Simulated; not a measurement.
# A series of single points on BN

System: BN (R3m, 2 atoms in the cell).
Method: DFT LDA+D3(BJ), scalar-relativistic, plane waves, PAW, PAW set soft_1, no spin polarisation.

The 9 runs differ only in the geometry, by a shift of atoms along one path in a fixed cell. The shift s is measured from run 5: B1 moves along the Cartesian direction (0.00, 0.00, 1.00), and N2 with it in fixed proportion. The structure derives from a Materials Project entry.

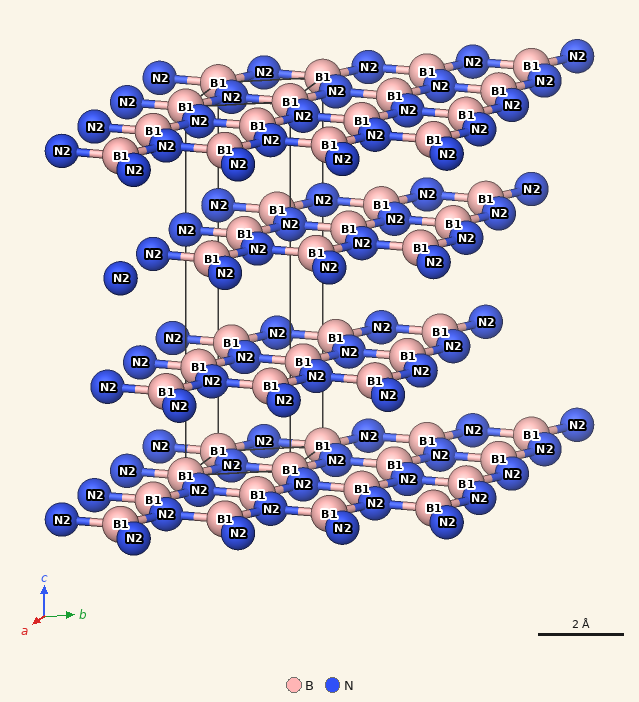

Figure 1. The structure of run 5 (ball-and-stick view of the cell 3 times as large as that of the calculation, set on its symmetry axes, repeated 3 × 3 × 1, seen slightly off an axis; bonded neighbours outside the cell are drawn too; atoms are numbered from 1 in the order of the input).

**Input of run 5**
```yaml
crystal:
  lattice:
    - [1.2574165111, 0.7259697612, 2.9814331897]
    - [-1.2574165111, 0.7259697612, 2.9814331897]
    - [0.0, -1.4519395224, 2.9814331897]
  atoms:
    - { symbol: B, position: [3.69112e-05, 3.69112e-05, 3.69112e-05] }
    - { symbol: "N", position: [0.3323960888, 0.3323960888, 0.3323960888] }
basis:
  ecutwfc: 520.0
kpoints:
  mp_grid: { grid: [12, 12, 12] }
hamiltonian:
  xc: lda
  pseudopotentials: { kind: paw, paw: { folder: soft_1 } }
  dispersion: d3bj
scf:
  occupations: { method: gaussian, width: 0.05 }
output:
  forces: true
  stress: true
  eigenvalues: true
```

Command:
```bash
dft run input.yaml --threads 1 --pin off --max-ram 2048MiB --backend cpu --events-out ev --progress --plain --runs-dir out
```

Run 4 differs from it as follows:
```diff
-    - { symbol: B, position: [3.69112e-05, 3.69112e-05, 3.69112e-05] }
-    - { symbol: "N", position: [0.3323960888, 0.3323960888, 0.3323960888] }
+    - { symbol: B, position: [-0.0027805257, -0.0027805257, -0.0027805257] }
+    - { symbol: "N", position: [0.3345704654, 0.3345704654, 0.3345704654] }
```

**Results, with one run withheld**

```csv
run,shift s of B1 (Å),"free energy per atom, from the lowest run given (meV)",pressure (GPa),gap on the mesh (eV),force along the path (eV/Å)
1,−0.1008,99.98,−12.46,3.25,3.981
2,−0.0756,56.17,−11.50,3.38,2.975
3,−0.0504,24.98,−10.83,3.50,1.977
4,−0.0252,?,?,?,?
5,0.0000,0.00,−10.42,3.70,0.012
6,0.0504,24.00,−11.29,3.85,−1.909
7,0.0756,54.00,−12.19,3.91,−2.850
8,0.1008,95.77,−13.41,3.96,−3.776
9,0.1260,149.07,−14.91,3.99,−4.682
```

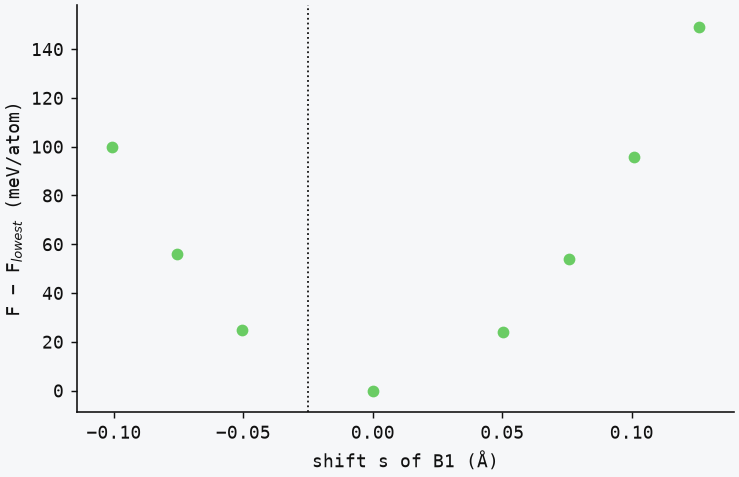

Figure 2. Free energy per atom of the runs given; the dotted line marks run 4.

Fit the runs given and predict run 4.

A cubic polynomial in the coordinate, fitted to the 8 runs given, misses them by at most 0.04 meV per atom. With x = s − 0.0158, it reads F = 2.3462 + 297.75 x + 9554.5 x² − 1561.6 x³ (meV per atom). At run 4 it gives 6.31 meV per atom, and the run itself gives 6.30. The slope of the fit gives a force −dF/ds of 0.987 eV/Å along the path (summed over the atoms that move), and the printed forces give 0.990 eV/Å. The fit has its minimum at s = 0.0003 Å. The gap on the mesh goes, without turning, from 3.25 eV in run 1 to 3.99 eV in run 9; run 4 has 3.61 eV. These are gaps of this functional on this mesh, which can miss the band edges; they aren't the measured gap.

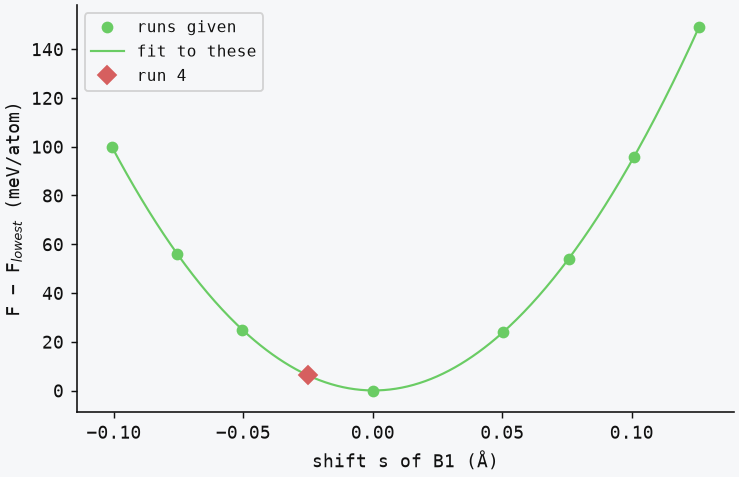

Figure 3. The fit and the withheld run.

**Output, shortened to warnings, some set-up lines, iterations and results (run 4)**
```
Warning: [file] the record states the generating functional pbe (its physics header spells it `PBE`), which answers neither for hamiltonian.xc's functional nor for the lda family's — results may be inconsistent (PPs are generated against a specific XC)
Warning: [file] the record states the generating functional pbe (its physics header spells it `PBE`), which answers neither for hamiltonian.xc's functional nor for the lda family's — results may be inconsistent (PPs are generated against a specific XC)
Warning: the engine holds no damping parameters fitted to this dispersion correction and functional, so the run takes those fitted to pbe (hamiltonian.dispersion, under Limitations)
Basis set: ecut = 520 eV, 443 PW (Γ)
Symmetry: 6 space group operations
k-points: 189 of 1728 (time reversal used)
Initial density: superposition of atomic densities (chi_scale 0.1, normalization cell, long waves kept (reshape's long-wave potential 0.00 eV rms))
[...]
SCF iter   1: F=—  HF=-527.921218 eV  |F-HF|=—  |Δ(HF+E_count)|=         —  Δρ=1.49e-1  dr2=3.42e0  ethr=3.10e-3  ⟨swp⟩=4.1  Hψ=10075  notcnv=0
SCF iter   2: F=—  HF=-526.788013 eV  |F-HF|=—  |Δ(HF+E_count)|=    1.13e0  Δρ=7.28e-2  dr2=4.80e-1  ethr=3.10e-3  ⟨swp⟩=3.0  Hψ=4976  notcnv=0
SCF iter   3: F=—  HF=-526.651282 eV  |F-HF|=—  |Δ(HF+E_count)|=   1.37e-1  Δρ=2.36e-2  dr2=5.19e-2  ethr=3.10e-3  ⟨swp⟩=2.2  Hψ=3402  notcnv=0
SCF iter   4: F=—  HF=-526.637459 eV  |F-HF|=—  |Δ(HF+E_count)|=   1.38e-2  Δρ=8.04e-3  dr2=5.64e-3  ethr=6.48e-4  ⟨swp⟩=1.7  Hψ=2636  notcnv=0
SCF iter   5: F=—  HF=-526.636168 eV  |F-HF|=—  |Δ(HF+E_count)|=   1.29e-3  Δρ=1.08e-3  dr2=9.43e-5  ethr=7.05e-5  ⟨swp⟩=2.4  Hψ=2501  notcnv=0
SCF iter   6: F=—  HF=-526.636160 eV  |F-HF|=—  |Δ(HF+E_count)|=   8.26e-6  Δρ=1.12e-4  dr2=1.07e-6  ethr=1.18e-6  ⟨swp⟩=1.8  Hψ=1968  notcnv=0
SCF iter   7: F=-526.636160 eV  HF=-526.636160 eV  |F-HF|=2.91e-9  |Δ(HF+E_count)|=   2.88e-8  Δρ=6.79e-6  dr2=6.08e-9  ethr=1.25e-9  ⟨swp⟩=5.8  Hψ=8103  notcnv=0
SCF 1 converged in 7 iterations: F = -526.636160 eV  dr2 = 6.08e-9
SCF converged after 7 iterations
Free energy (F): -526.636160 eV
Harris-Foulkes:  -526.636160 eV  (|F-HF|=2.91e-9)
Internal energy: -526.636160 eV  (E = F + TS)
E sigma→0 (E₀):  -526.636160 eV
Fermi energy:    7.450630 eV
--- Per-component energies (eV) ---
  E_band       = -11.630779
  E_kinetic    = 180.470336
  E_local      = -278.975982  (includes V_loc(G=0)·N_el)
  E_nonlocal   = 45.021075
  E_hartree    = 89.829309
  E_xc         = -90.831229
  E_vxc        = -112.616208  (∫ρ·V_xc dr)
  E_paw        = -191.861809  (= ΣΔE_a)
  E_vpaw       = -25.187717  (= ΣTr[D̂ρ^β])
  E_aug_tail   = -0.000035  (compensation charges beyond the density's cutoff)
  E_ewald      = -280.095456
  E_disp       = -0.318247  (pairwise vdW)
  E_core_change = 0.125878  (= ΣΔE_core)
  E_smearing   = -0.000000  (= −TS)
  E_closure    = -0.000000  (closes the sum)
  Σ components = -526.636160   (vs F -526.636160, Δ=0.00e0)
--- Forces (eV/Å), atoms counted from 1 ---
  atom   1  B     -0.00000000     0.00000000     0.55865611
  atom   2  N      0.00000000    -0.00000000    -0.55850414
  max |Σ_I F_I| component: 1.52e-4 eV/Å
--- Stress (GPa, compression-positive) ---
      -15.831853      -0.000000       0.000000
       -0.000000     -15.831853       0.000000
        0.000000      -0.000000       0.259521
  P = ⅓ Tr σ = -10.4681 GPa (-104.681 kbar)
```

Notes on the run: the PAW datasets were made with another functional; the dispersion correction has no parameters fitted for this combination and takes those fitted for PBE.

Cost: 9 timed runs behind this (LDA+D3(BJ) single point; inputs of 2 atoms) took 2.1 to 2.3 s of wall time each (median 2.2 s), on one thread of Intel Xeon 6975P-C (Granite Rapids). The hosts were shared, and the program was a development build.
